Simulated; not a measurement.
**Single-point calculation, with input and output: Gd**

- system: Gd (P-3m1, 4 atoms in the cell)
- method: DFT, PBE+U, PAW with the program's default frozen-core files, scalar-relativistic, Ueff = 2 eV on Gd f, spin-polarised

The structure derives from a Materials Project entry. It belongs to a series of runs on one base structure; here: U = 2 eV on Gd f, PAW files. Figures and captions count atoms from 1; the log counts them from 0 in places.

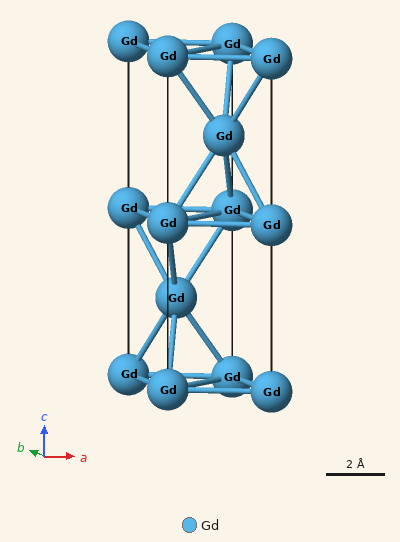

The structure (ball-and-stick view of the cell of the calculation, seen slightly off an axis).

Results in brief

| quantity | value |
| --- | --- |
| outcome | converged |
| space group (tolerance 0.01 Å) | P-3m1 (164) |
| electrons treated | 72 |
| free energy | −37328.5843 eV |
| Fermi energy | 11.908 eV |
| net moment of the cell | 15.60 μB |
| integrated absolute moment | 30.73 μB |
| pressure | −0.77 GPa |
| largest force (length of the vector) | 0.091 eV/Å |
| hardware | 2 threads of Arm Neoverse V2, 24 GiB of memory available, shared host |
| wall time | 71 s (CPU time 2.3 min) |
| peak memory | 0.77 GiB |

Remarks

DFT+U on an f shell has many self-consistent states, and spin–orbit coupling is left out here.

Input
```yaml
crystal:
  lattice:
    - [3.6555206459, 0.0, 0.0]
    - [-1.827760323, 3.1657737434, 0.0]
    - [0.0, 0.0, 11.77960696]
  atoms:
    - { symbol: Gd, position: [0.0, 0.0, 0.0], spin: 7.0 }
    - { symbol: Gd, position: [0.0, 0.0, 0.5], spin: -7.0 }
    - { symbol: Gd, position: [0.3333333333, 0.6666666667, 0.24808348], spin: 7.0 }
    - { symbol: Gd, position: [0.6666666667, 0.3333333333, 0.75191652], spin: 7.0 }
magnetization:
  spin_polarized: true
kpoints:
  mp_grid: { grid: [9, 9, 3] }
scf:
  occupations: { method: fermi_dirac, width: 0.05 }
hamiltonian:
  xc: pbe
  pseudopotentials: { kind: paw }
  hubbard: { sites: [{ species: Gd, l: f, u_eff: 2 }] }
output:
  forces: true
  stress: true
  eigenvalues: true
  hubbard: { sites: [{ species: Gd, l: f }] }
  populations: true
```

Launched with:
```bash
dft run input.yaml --threads 2 --pin off --max-ram 6144MiB --backend cpu --events-out ev --progress --plain --runs-dir out
```

Output
```
Gd: projections on atomic orbitals take those of the free atom [Kr 4d10] 4f7 5s2 5p6 5d1 6s2, of charge +0.00 (hamiltonian.pseudopotentials.projection_atoms); the dataset's partial waves leave at most 2.5e-4 of an orbital's norm unspanned inside its sphere
Engine: dft, aarch64-unknown-linux-gnu
Pseudopotentials: kind: paw
Pseudopotential: Gd, paw, valence charge 18, recommended cutoff 420 eV (normal), Gd.paw
Functional definition: PBE
  parameter kappa = 0.804
  parameter beta = 0.06672455060314922
  exchange = pbe_x(kappa = kappa, mu = beta*pi^2/3)
  correlation = pbe_c(beta = beta)
Crystal: 4 atoms, lattice volume = 136.320 Å³
Basis set: ecut = 420 eV, 2631 PW (Γ), exchange–correlation on 50×50×160 points (8 copies of the dense FFT grid, shifted against one another)
Bands: 60, of which v1, the nominal top of the filled ones, is band 36 counted from 1 (35 counted from 0)
Symmetry: 12 space group operations
Space group: P-3m1 (ITA 164), of the structure as read, at distance tolerance 5.1e-5 Å
Magnetic group: BNS 164.85 (UNI 1315), of the structure as read, at distance tolerance 5.1e-5 Å
k-points: 31 of 243
Non-local potential: Gd, projectors of the file, l = 0: 3, l = 1: 2, l = 2: 2, l = 3: 3
PAW form: soft (Blöchl's): semilocal exchange-correlation on the pseudo side does not see the compensation charge
PAW one-centre angular grid: Gd, 590 points (default); XC on 64 Gauss nodes
Initial density: superposition of atomic densities (chi_scale 0.1, normalization cell)
Initial wavefunctions: pseudopotential atomic-orbital guess
Functional: x = pbe(κ = 0.804, μ = 0.2195149727645171), c = pbe(β = 0.06672455060314922)
SCF iter   1: F=—  HF=-37327.591180 eV  |F-HF|=—  |Δ(HF+E_count)|=         —  Δρ=4.58e-2 (↑1.69e-2 ↓4.58e-2)  dr2=2.12e0  dr2_m=1.02e0  M=14.600 μB ∫|m|=28.570 μB  β_m=0.30  ethr=3.10e-3  ⟨swp⟩=5.1  Hψ=12494  notcnv=0  defer=288
preconditioner: auto → Kerker (q_TF=auto, 2.453 Å⁻¹)  [metal: Δε(μ)=0.011 eV  Ē_g=12.305 eV  σ=0.050 eV  W_gap=0.06  n_scr=38 (ndim 8)  ℏωp=25.4 eV  f_vac=0.000  D(μ)=5.58/eV (n_scr^D=52)]
spin=Collinear: Kerker preconditioning applied to the charge; magnetization (m = ρ↑ − ρ↓) channel mixes plain (no charge-response kernel on spin).
SCF iter   2: F=—  HF=-37327.893165 eV  |F-HF|=—  |Δ(HF+E_count)|=   3.02e-1  Δρ=2.70e-2 (↑2.29e-2 ↓2.70e-2)  dr2=1.09e0  dr2_m=5.81e-1  M=14.311 μB ∫|m|=28.671 μB  β_m=0.64  ethr=2.94e-3  ⟨swp⟩=2.0  Hψ=5605  notcnv=0  defer=1
SCF iter   3: F=—  HF=-37327.350506 eV  |F-HF|=—  |Δ(HF+E_count)|=   5.43e-1  Δρ=6.99e-2 (↑6.99e-2 ↓2.88e-2)  dr2=1.78e1  dr2_m=1.62e0  M=16.214 μB ∫|m|=28.234 μB  β_m=0.37  ethr=1.52e-3  ⟨swp⟩=2.5  Hψ=7711  notcnv=0  recentre
SCF iter   4: F=—  HF=-37328.296171 eV  |F-HF|=—  |Δ(HF+E_count)|=   9.46e-1  Δρ=1.78e-2 (↑1.55e-2 ↓1.78e-2)  dr2=7.66e-1  dr2_m=1.81e-1  M=14.872 μB ∫|m|=29.325 μB  β_m=0.38  ethr=1.52e-3  ⟨swp⟩=2.4  Hψ=7892  notcnv=0
SCF iter   5: F=—  HF=-37328.459812 eV  |F-HF|=—  |Δ(HF+E_count)|=   1.64e-1  Δρ=1.05e-2 (↑1.05e-2 ↓6.67e-3)  dr2=2.70e-1  dr2_m=4.50e-2  M=15.242 μB ∫|m|=29.842 μB  β_m=0.49  ethr=1.06e-3  ⟨swp⟩=2.9  Hψ=7641  notcnv=0  defer=1
SCF iter   6: F=—  HF=-37328.513086 eV  |F-HF|=—  |Δ(HF+E_count)|=   5.33e-2  Δρ=7.15e-3 (↑7.15e-3 ↓2.24e-3)  dr2=1.27e-1  dr2_m=1.81e-2  M=15.461 μB ∫|m|=30.191 μB  β_m=0.74  ethr=3.74e-4  ⟨swp⟩=3.0  Hψ=8351  notcnv=0
SCF iter   7: F=—  HF=-37328.543583 eV  |F-HF|=—  |Δ(HF+E_count)|=   3.05e-2  Δρ=6.52e-3 (↑6.52e-3 ↓9.48e-4)  dr2=8.83e-2  dr2_m=1.33e-2  M=15.546 μB ∫|m|=30.364 μB  β_m=0.61  ethr=1.76e-4  ⟨swp⟩=2.4  Hψ=5381  notcnv=0
SCF iter   8: F=—  HF=-37328.552796 eV  |F-HF|=—  |Δ(HF+E_count)|=   9.21e-3  Δρ=5.39e-3 (↑5.39e-3 ↓6.38e-4)  dr2=5.83e-2  dr2_m=9.94e-3  M=15.595 μB ∫|m|=30.462 μB  β_m=0.80  ethr=1.23e-4  ⟨swp⟩=2.2  Hψ=5273  notcnv=0
SCF iter   9: F=—  HF=-37328.563225 eV  |F-HF|=—  |Δ(HF+E_count)|=   1.04e-2  Δρ=4.33e-3 (↑4.33e-3 ↓6.60e-4)  dr2=3.55e-2  dr2_m=6.39e-3  M=15.623 μB ∫|m|=30.552 μB  β_m=0.90  ethr=8.10e-5  ⟨swp⟩=2.0  Hψ=5048  notcnv=0
SCF iter  10: F=—  HF=-37328.580738 eV  |F-HF|=—  |Δ(HF+E_count)|=   1.75e-2  Δρ=2.47e-3 (↑2.47e-3 ↓4.60e-4)  dr2=1.29e-2  dr2_m=1.62e-3  M=15.654 μB ∫|m|=30.701 μB  β_m=0.77  ethr=4.93e-5  ⟨swp⟩=2.7  Hψ=7567  notcnv=0
SCF iter  11: F=—  HF=-37328.583633 eV  |F-HF|=—  |Δ(HF+E_count)|=   2.89e-3  Δρ=4.75e-4 (↑4.75e-4 ↓4.48e-4)  dr2=1.20e-3  dr2_m=1.17e-4  M=15.662 μB ∫|m|=30.826 μB  β_m=0.84  ethr=1.80e-5  ⟨swp⟩=2.8  Hψ=8157  notcnv=0
SCF iter  12: F=—  HF=-37328.584138 eV  |F-HF|=—  |Δ(HF+E_count)|=   5.05e-4  Δρ=2.13e-4 (↑1.57e-4 ↓2.13e-4)  dr2=5.25e-4  dr2_m=2.14e-5  M=15.627 μB ∫|m|=30.773 μB  β_m=0.87  ethr=1.67e-6  ⟨swp⟩=2.0  Hψ=6310  notcnv=0
SCF iter  13: F=—  HF=-37328.584194 eV  |F-HF|=—  |Δ(HF+E_count)|=   5.69e-5  Δρ=1.34e-4 (↑8.79e-5 ↓1.34e-4)  dr2=1.60e-4  dr2_m=1.21e-5  M=15.619 μB ∫|m|=30.765 μB  β_m=0.94  ethr=7.30e-7  ⟨swp⟩=2.6  Hψ=6152  notcnv=0
Initial density: handed on by an earlier stage of this run
iter 1 solved again at ethr=1.57e-7 eV; its pass at ethr=1.39e-6 eV (dr2=1.13e-4 eV) is discarded
SCF iter   1: F=—  HF=-37328.584205 eV  |F-HF|=—  |Δ(HF+E_count)|=         —  Δρ=1.40e-4 (↑8.34e-5 ↓1.40e-4)  dr2=1.23e-4  dr2_m=1.24e-5  M=15.618 μB ∫|m|=30.762 μB  ethr=1.57e-7  ⟨swp⟩=2.4  Hψ=25050  notcnv=0
iteration 1: the SCF starts in the orbital order of the open f shells that the search before it chose, by its bands or by converging an SCF in each of two, with that order's moments; no other order was found more than 0.2 meV higher (one found slightly lower counts as degenerate)
preconditioner: auto → Kerker (q_TF=auto, 2.453 Å⁻¹)  [metal: Δε(μ)=0.009 eV  Ē_g=12.487 eV  σ=0.050 eV  W_gap=0.05  n_scr=38 (ndim 8)  ℏωp=25.4 eV  f_vac=0.000  D(μ)=5.78/eV (n_scr^D=52)]
spin=Collinear: Kerker preconditioning applied to the charge; magnetization (m = ρ↑ − ρ↓) channel mixes plain (no charge-response kernel on spin).
SCF iter   2: F=—  HF=-37328.586823 eV  |F-HF|=—  |Δ(HF+E_count)|=         —  Δρ=7.36e-4 (↑6.89e-4 ↓7.36e-4)  dr2=7.57e-2  dr2_m=2.81e-5  M=15.605 μB ∫|m|=30.769 μB  β_m=0.30  ethr=1.57e-7  ⟨swp⟩=3.0  Hψ=6048  notcnv=0
Mixer restart at iter 2: flushing history
SCF iter   3: F=—  HF=-37328.585186 eV  |F-HF|=—  |Δ(HF+E_count)|=   1.64e-3  Δρ=4.09e-4 (↑4.09e-4 ↓3.99e-4)  dr2=2.60e-2  dr2_m=7.84e-6  M=15.606 μB ∫|m|=30.762 μB  β_m=0.48  ethr=1.57e-7  ⟨swp⟩=2.0  Hψ=5952  notcnv=0
SCF iter   4: F=—  HF=-37328.584292 eV  |F-HF|=—  |Δ(HF+E_count)|=   8.94e-4  Δρ=1.01e-4 (↑1.01e-4 ↓9.36e-5)  dr2=3.48e-4  dr2_m=4.57e-6  M=15.605 μB ∫|m|=30.750 μB  β_m=0.46  ethr=1.57e-7  ⟨swp⟩=2.3  Hψ=6227  notcnv=0
SCF iter   5: F=—  HF=-37328.584289 eV  |F-HF|=—  |Δ(HF+E_count)|=   3.04e-6  Δρ=7.69e-5 (↑5.96e-5 ↓7.69e-5)  dr2=2.09e-5  dr2_m=3.11e-6  M=15.604 μB ∫|m|=30.746 μB  β_m=0.73  ethr=1.57e-7  ⟨swp⟩=1.1  Hψ=3725  notcnv=0
SCF iter   6: F=—  HF=-37328.584306 eV  |F-HF|=—  |Δ(HF+E_count)|=   1.73e-5  Δρ=2.42e-5 (↑2.07e-5 ↓2.42e-5)  dr2=1.23e-6  dr2_m=3.97e-7  M=15.600 μB ∫|m|=30.738 μB  β_m=0.86  ethr=2.90e-8  ⟨swp⟩=2.1  Hψ=6020  notcnv=0
SCF iter   7: F=—  HF=-37328.584309 eV  |F-HF|=—  |Δ(HF+E_count)|=   2.79e-6  Δρ=1.31e-5 (↑9.86e-6 ↓1.31e-5)  dr2=2.01e-7  dr2_m=1.36e-7  M=15.598 μB ∫|m|=30.735 μB  β_m=0.93  ethr=1.71e-9  ⟨swp⟩=2.4  Hψ=6094  notcnv=0
SCF iter   8: F=—  HF=-37328.584310 eV  |F-HF|=—  |Δ(HF+E_count)|=   1.15e-6  Δρ=9.24e-6 (↑9.24e-6 ↓8.92e-6)  dr2=3.09e-7  dr2_m=5.89e-8  M=15.597 μB ∫|m|=30.733 μB  β_m=0.84  ethr=2.79e-10  ⟨swp⟩=2.9  Hψ=6391  notcnv=0
SCF iter   9: F=—  HF=-37328.584310 eV  |F-HF|=—  |Δ(HF+E_count)|=   3.84e-7  Δρ=4.76e-6 (↑3.15e-6 ↓4.76e-6)  dr2=1.08e-7  dr2_m=1.40e-8  M=15.596 μB ∫|m|=30.731 μB  β_m=0.80  ethr=2.79e-10  ⟨swp⟩=2.1  Hψ=6036  notcnv=0
SCF iter  10: F=-37328.584311 eV  HF=-37328.584311 eV  |F-HF|=2.64e-8  |Δ(HF+E_count)|=   1.14e-7  Δρ=2.12e-6 (↑1.34e-6 ↓2.12e-6)  dr2=4.46e-8  dr2_m=2.50e-9  M=15.596 μB ∫|m|=30.731 μB  ethr=1.39e-10  ⟨swp⟩=6.3  Hψ=14890  notcnv=0
SCF 1 converged in 10 iterations: F = -37328.584311 eV  dr2 = 4.46e-8
  greatest PAW one-centre occupation: 0.999 electrons in one spin orbital (limit 2), on the Gd atom at site 1 (counted from 0), in its partial waves of l = 0
SCF converged after 23 iterations (13 of them in the search for the orbital order of the open f shells)
Magnetization: 15.5959 μB (43.7979 up, 28.2021 down)
Absolute magnetization: 30.7306 μB (∫|ρ↑−ρ↓|)
Spin contamination: 7.4155 ħ² per cell (⟨S²⟩ above its minimum at these occupations)
Per-site moments (μB) at R_I (Å): [(7.514318185473743, 1.486961840753527), (-7.374035238754034, 1.5021005164704135), (7.405323086254733, 1.486961840753527), (7.405323086254734, 1.4869618407535272)]
Free energy (F): -37328.584311 eV
Harris-Foulkes:  -37328.584311 eV  (|F-HF|=2.64e-8)
Internal energy: -37328.536104 eV  (E = F + TS)
E sigma→0 (E₀):  -37328.560207 eV
Entropy (-TS):   -0.048207 eV (-12.052 meV/atom)
Fermi energy:    11.908089 eV
--- Per-component energies (eV) ---
  E_band       = -203.257459
  E_kinetic    = 1613.104943
  E_local      = -8587.338817  (includes V_loc(G=0)·N_el)
  E_nonlocal   = 1145.412782
  E_hartree    = 3536.337124
  E_xc         = -933.329427
  E_vxc        = -1011.861823  (∫ρ·V_xc dr)
  E_hubbard    = 0.131680  (on-site DFT+U / exact-exchange correction)
  E_vhub       = -27.830837  (the Hubbard potential's part of the band-sum identity)
  E_paw        = -25791.555148  (= ΣΔE_a)
  E_vpaw       = -407.417820  (= ΣTr[D̂ρ^β])
  E_aug_tail   = 0.000001  (compensation charges beyond the density's cutoff)
  E_ewald      = -8311.299240
  E_smearing   = -0.048207  (= −TS)
  E_closure    = 0.000000  (closes the sum)
  Σ components = -37328.584311   (vs F -37328.584311, Δ=0.00e0)
--- Forces (eV/Å), atoms counted from 1 ---
  atom   1  Gd     0.00000000    -0.00000000     0.00000000
  atom   2  Gd    -0.00000000     0.00000000     0.00000000
  atom   3  Gd     0.00000000     0.00000000     0.09059686
  atom   4  Gd    -0.00000000    -0.00000000    -0.09059686
  max |Σ_I F_I| component: 4.63e-18 eV/Å
--- Stress (GPa, compression-positive) ---
       -0.736073      -0.000000       0.000000
        0.000000      -0.736073      -0.000000
       -0.000000      -0.000000      -0.833985
  P = ⅓ Tr σ = -0.7687 GPa (-7.687 kbar)
--- Band table (eV; the first three rows and the last of 62) ---
  k-point 0 ↑: bands = ["-33.6866", "-33.6171", "-33.6105", "-30.3888", "-11.3012", "-11.0168", "-10.8252", "-10.8235", "-10.8235", "-10.7515", "-10.7515", "-10.7354", "-10.7354", "-8.5894", "-8.2782", "-8.2782", "5.5839", "5.6179", "5.6467", "5.6467", "5.6570", "5.6641", "5.6641", "5.6719", "5.6966", "5.7111", "5.7210", "5.7210", "5.7364", "5.7385", "5.7385", "5.7446", "5.7446", "5.7604", "5.7604", "5.7909", "5.7909", "6.9444", "8.2883", "8.5907", "9.6768", "12.1483", "12.5341", "12.7806", "12.9267", "12.9618", "12.9618", "12.9993", "12.9993", "13.0461", "13.0461", "13.1208", "13.1208", "13.2143", "13.2376", "13.4676", "13.4676", "13.5976", "14.2736", "14.2736"]
  k-point 1 ↑: bands = ["-33.6866", "-33.6172", "-33.6104", "-30.3888", "-11.2963", "-11.0311", "-10.8234", "-10.8234", "-10.8155", "-10.7517", "-10.7517", "-10.7353", "-10.7353", "-8.5898", "-8.2782", "-8.2782", "5.5839", "5.6178", "5.6467", "5.6467", "5.6573", "5.6640", "5.6640", "5.6715", "5.6973", "5.7107", "5.7215", "5.7215", "5.7364", "5.7379", "5.7379", "5.7452", "5.7452", "5.7599", "5.7599", "5.7909", "5.7909", "7.0926", "7.7583", "9.0474", "9.6573", "12.2240", "12.5572", "12.6414", "12.9302", "12.9302", "12.9324", "12.9843", "12.9843", "13.1261", "13.1261", "13.1917", "13.1917", "13.2143", "13.2470", "13.3622", "13.3622", "13.4972", "14.1647", "14.1647"]
  k-point 2 ↑: bands = ["-33.6821", "-33.6132", "-33.6072", "-30.3839", "-11.2830", "-11.0241", "-10.8695", "-10.8490", "-10.8390", "-10.7920", "-10.7785", "-10.7643", "-10.7456", "-8.5808", "-8.3454", "-8.2936", "5.5920", "5.6249", "5.6444", "5.6497", "5.6588", "5.6658", "5.6665", "5.6796", "5.7021", "5.7141", "5.7212", "5.7221", "5.7270", "5.7346", "5.7392", "5.7396", "5.7454", "5.7526", "5.7588", "5.7798", "5.7802", "7.2251", "8.5445", "8.8451", "9.9446", "11.9524", "12.3886", "12.4507", "12.6440", "12.8288", "12.8931", "13.0209", "13.0252", "13.0301", "13.0650", "13.1443", "13.1718", "13.2148", "13.3081", "13.3194", "13.7003", "13.8381", "14.1274", "14.4273"]
  k-point 30 ↓: bands = ["-33.5407", "-30.3969", "-30.3671", "-30.3671", "-11.0469", "-11.0469", "-10.8878", "-8.8131", "-8.7979", "-8.7979", "-8.6869", "-8.6652", "-8.6652", "-8.4728", "-8.4728", "-8.4591", "5.7202", "5.7589", "5.7589", "5.7759", "5.7759", "5.7918", "5.7953", "11.3105", "11.3105", "11.4556", "11.4715", "11.4715", "11.8797", "11.8797", "11.9361", "12.6898", "12.6898", "12.7971", "12.8118", "12.9019", "12.9023", "12.9023", "12.9498", "12.9498", "12.9867", "12.9867", "13.0020", "13.0342", "13.0904", "13.1071", "13.1071", "13.1196", "13.1196", "13.1324", "13.1324", "13.1430", "13.3661", "13.3661", "13.3747", "13.6614", "14.8310", "14.8310", "15.8644", "15.8644"]
Occupation matrices written to [file]
--- Löwdin populations: 4 sites ---
  site symbol       q [e]    m [muB]
     0     Gd     17.9254     7.8178
     1     Gd     17.9847    -7.5761
     2     Gd     17.9592     7.6539
     3     Gd     17.9592     7.6539
  spilling = 0.002383 (of n_electrons = 72.000000)
--- Occupation matrices: 4 shells (run DFT+U table (all-electron-ortho-atomic); ε = 6.09e-4) ---
  Gd0 f_4F: site group D3d (-3m)
  Gd0 f_4F up     Tr n = 6.9955  λ = 0.999 0.999 0.999 0.999 0.999 0.999 1.000  [7× z3 0.14 (T1u 0.43) Eu(0.57)]
  Gd0 f_4F dn     Tr n = 0.0235  λ = 0.001 0.002 0.002 0.002 0.006 0.006 0.006  [4× x(x2-3y2) 0.25 (T2u 0.75) Eu(0.50) | 3× z(x2-y2) 0.27 (T1u 1.00) Eu(0.67)]
  Gd1 f_4F: site group D3d (-3m)
  Gd1 f_4F up     Tr n = 0.0328  λ = 0.001 0.001 0.002 0.004 0.007 0.007 0.011  [3× x(x2-3y2) 0.33 (T2u 1.00) Eu(0.67) | y(3x2-y2) 0.94 (T1u 0.78) A2u(1.00) | 2× z(x2-y2) 0.39 (T1u 1.00) Eu(1.00) | z3 0.94 (A2u 0.78) A2u(1.00)]
  Gd1 f_4F dn     Tr n = 6.9951  λ = 0.999 0.999 0.999 0.999 0.999 0.999 0.999  [7× z3 0.14 (T1u 0.43) Eu(0.57)]
  Gd2 f_4F: site group C3v (3m)
  Gd2 f_4F up     Tr n = 6.9952  λ = 0.999 0.999 0.999 0.999 0.999 0.999 0.999  [7× z3 0.14 E(0.57)]
  Gd2 f_4F dn     Tr n = 0.0285  λ = 0.002 0.002 0.002 0.003 0.005 0.005 0.009  [3× x(x2-3y2) 0.33 E(0.67) | y(3x2-y2) 0.70 A1(1.00) | 2× z(x2-y2) 0.49 E(1.00) | z3 0.70 A1(1.00)]
  Gd3 f_4F: site group C3v (3m)
  Gd3 f_4F up     Tr n = 6.9952  λ = 0.999 0.999 0.999 0.999 0.999 0.999 0.999  [7× z3 0.14 E(0.57)]
  Gd3 f_4F dn     Tr n = 0.0285  λ = 0.002 0.002 0.002 0.003 0.005 0.005 0.009  [3× x(x2-3y2) 0.33 E(0.67) | y(3x2-y2) 0.70 A1(1.00) | 2× z(x2-y2) 0.49 E(1.00) | z3 0.70 A1(1.00)]
  Tr n, λ and their labels are of the run-group-symmetrised matrices; stabiliser: 12 of 24 elements of G0×{1,Θ} (closed), max defect 4.3e-15 at τ = 1.3e-4
```

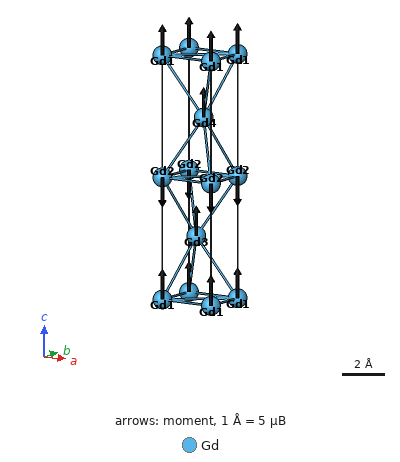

Magnetic moments of the sites as black arrows (ball-and-stick view of the cell of the calculation, seen slightly off an axis; atoms are numbered from 1 in the order of the input); small moments hardly show. The run is collinear, so the axis drawn is arbitrary. Site moments: Gd1 (7.51 μB); Gd3, Gd4 (7.41 μB); Gd2 (−7.37 μB). They are counted near the atoms and needn't add up to the moment of the cell.

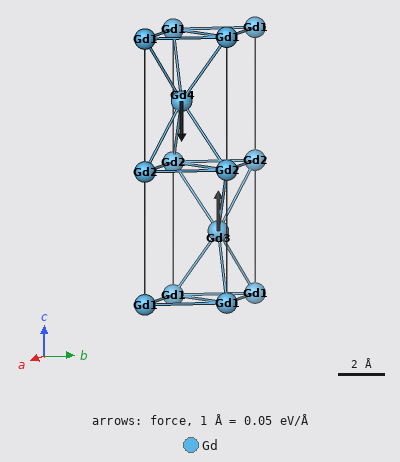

Forces on the atoms as black arrows (ball-and-stick view of the cell of the calculation, seen slightly off an axis; atoms are numbered from 1 in the order of the input). The largest act on Gd3, Gd4 (0.09 eV/Å). The geometry is not a stationary point of this energy.
